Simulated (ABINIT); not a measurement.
Related calculations, starting from SrTiO3 (Tausonite).

It takes space group Pm-3m (No. 221, cubic). The conventional cell has a = 3.905 Å, b = 3.905 Å, c = 3.905 Å, α = 90.00°, β = 90.00°, γ = 90.00°. Sr has 12 O at 2.76 Å nearest. Nearest to Ti lie 6 O at 1.95 Å. Nearest to O lie 2 Ti at 1.95 Å and 4 Sr at 2.76 Å. Farther neighbours and most contacts between anions are not listed.

```
Sr Ti O
1.0
     3.90528    0.00000    0.00000
     0.00000    3.90528    0.00000
     0.00000    0.00000    3.90528
Sr Ti O
1 1 3
Cartesian
  1.9526 1.9526 1.9526
  0.0000 0.0000 0.0000
  1.9526 0.0000 0.0000
  0.0000 1.9526 0.0000
  0.0000 0.0000 1.9526
```

The cell and positions come from the Crystallography Open Database and are kept as given unless a step says otherwise.

One G0W0 run on PBEsol (4×4×4 mesh, 147 bands, screening to 130.6 eV, Godby-Needs plasmon pole) corrected all points of the mesh. The rows give the lowest empty level at some of them and its correction, each set counted from its own valence top. Program: ABINIT 10.8.3.

```
              k point  PBEsol level (eV)  correction (eV)
(0.250, 0.000, 0.000)              1.939            1.707
(0.250, 0.250, 0.000)              2.897            1.743
(0.250, 0.250, 0.250)              3.378            1.790
(0.500, 0.500, 0.500)              4.525            1.907
```

**Question.** Fit the values against the PBEsol level by a straight line and predict the withheld point, (0.500, 0.500, 0.000) (PBEsol level = 3.839). How good is the prediction?

Least squares: the means are x = 3.185 and y = 1.787 eV; Σ(x − x̄)(y − ȳ) = 0.2729 and Σ(x − x̄)² = 3.471, so the slope is 0.07862.

correction: 1.537 +0.0786 x eV, with an r.m.s. residual of 0.017 eV. It predicts 1.838 eV; the run gave 1.854 eV, a miss of +0.016 eV, 8 % of the range of the series. The form holds roughly.

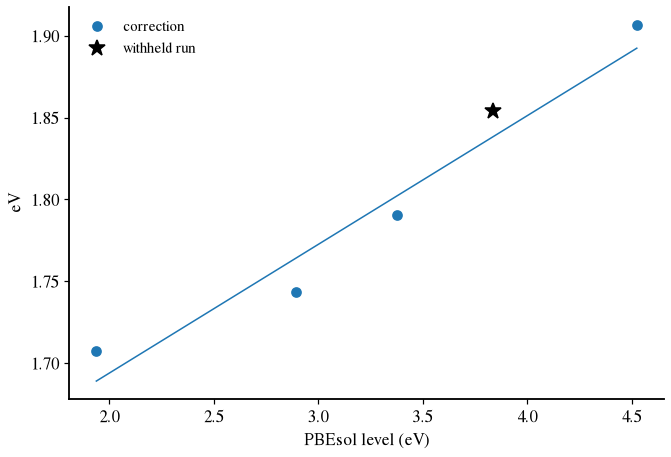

The fit and the withheld run.

A rigid shift has slope zero. Here the lowest empty band is stretched by 7.9 %, and over these points the correction spans 0.20 eV.

Limits: not at the basis limit; no spin-orbit coupling; coarse k mesh.

Measured cost of this study's runs, whether or not they are used above (ABINIT, PBEsol, SrTiO3, 5 atoms, cutoff 38 Ha), all on 4 MPI ranks of Arm Neoverse V1, shared host:

| run | k-mesh | bands | screening cutoff | frequencies | wall time |
| --- | --- | --- | --- | --- | --- |
| SCF | 6×6×6 | – | – | – | 38 s |
| states at fixed density | 4×4×4 | 155 | – | – | 3.3 min |
| screening | 4×4×4 | 147 | 4.8 Ha | plasmon pole | 90 s |
| G0W0 self-energy | 4×4×4 | 147 | 4.8 Ha | plasmon pole | 6.3 min |

Each time is that of one step. Some steps read the files of earlier runs, which need not all be listed here.

[Paths, hosts, dates, memory and timing lines, banners, echoed tables and standing remarks are left out of the program output.]

[Logs are printed without paths, hosts, clocks, repeated set-up lines and the standing remarks that a program may print on its own settings, such as how far it seeks lower states.]

[Runs of the session that timed out or met a known fault of the program may be left out.]

[Hosts, paths, dates, database ids (printed as entryN), source tags and the programs' standing remarks are cut or masked in the printed files.]

[G0W0 gaps are taken among the corrected bands and points alone; a level outside them can change the order at an edge.]

[Where the unnamed code stands beside ABINIT at settings called matched, ABINIT's density can come from a denser mesh and the files from another edition; pairs whose starting gaps differed by over 0.03 eV were left out, so agreement reads better than it is.]
